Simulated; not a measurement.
# NbBiF: a trial structure relaxed

Where does this trial cell of NbBiF go when cell and atoms are let free?

Method: DFT PBE, scalar-relativistic, plane waves, PAW.

1 further run of the same task is left out (set aside as unsound or not needed).

## Step 1: The starting structure

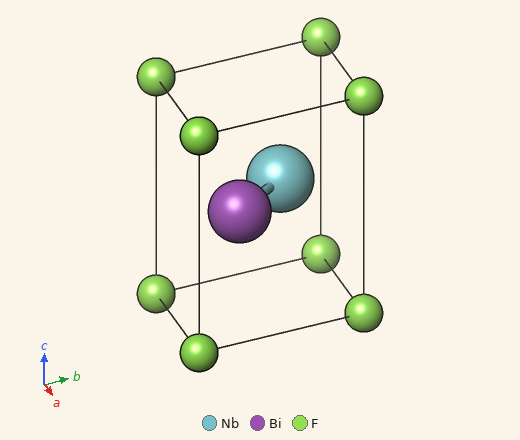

The starting structure, seen slightly off an axis (niobium teal, bismuth purple, fluorine green). Atoms on the faces are drawn again on the opposite ones.

Coordinates:

```
Nb Bi F
1.0
     4.12783    0.00000    0.00000
    -2.06391    3.57480    0.00000
     0.00000    0.00000    4.24946
Nb Bi F
1 1 1
Direct
  0.33333 0.66667 0.50000
  0.66667 0.33333 0.50000
  0.00000 0.00000 0.00000
```

A structure generator made this guess: species swapped into a database cell of SrSbPt (P-6m2, No. 187), with F on the Sr sites, Bi on the Sb sites and Nb on the Pt sites. Lengths come from tabulated atomic sizes and are only a guess.

## Step 2: A first look at the guess

Contents of input.yaml:

```yaml
crystal:
  lattice:
    - [4.12782808, 0.0, 0.0]
    - [-2.06391404, 3.57480398, 0.0]
    - [0.0, 0.0, 4.24945711]
  atoms:
    - { symbol: Nb, position: [0.33333333, 0.66666667, 0.5] }
    - { symbol: Bi, position: [0.66666667, 0.33333333, 0.5] }
    - { symbol: F, position: [0.0, 0.0, 0.0] }
basis:
  ecutwfc: 420
kpoints:
  mp_grid: { grid: [6, 6, 4] }
hamiltonian:
  xc: pbe
scf:
  occupations: { method: gaussian, width: 0.1 }
  lower_state_search: "off"
output:
  forces: true
  stress: true
  eigenvalues: true
```

Started as:

```bash
$ dft run input.yaml --threads 1 --pin off --max-ram 2560MiB --backend cpu --events-out ev --progress --plain --runs-dir out
```

The session goes on with these runs: rough relaxation on the coarse mesh; final relaxation.

Before running it: what results should come out? Wanted: conventional cell; volume; energy over the elements; gap on the mesh.

As calculated:

```
                                                              quantity                                                                       value
                                symmetry at the end (tolerance 0.05 Å)                                                 space group P-6m2 (No. 187)
                                                     conventional cell  a = 4.876 Å, b = 4.876 Å, c = 3.002 Å, α = 90.00°, β = 90.00°, γ = 120.00°
                                                                volume                                                               20.61 Å³/atom
energy over the elements (uncorrected; H, N, O, F and Cl as molecules)                                                               -0.07 eV/atom
                                                       gap on the mesh                                                                none (metal)
```

In words: The space group P-6m2 (No. 187) is kept, and the volume per atom shrinks by 1.4 % from the first guess. A negative formation energy is needed for stability but isn't enough; other structures and compounds were not set against it here. No finished test with a distortion of lower symmetry is shown, so the end may be a saddle point. The runs treat Bi without spin-orbit coupling. Other magnetic orders were not searched.

Wall time of the runs with 3 atoms in the input, where recorded: PBE single point (2 runs), 2.2 to 8.5 s each; PBE cell relaxation (3 runs), 62 s to 4.8 min each. They ran on one thread of Arm Neoverse V2. The times give a sense of scale, and aren't a controlled comparison. The hosts were shared, so the times are rough. The program was a development build.
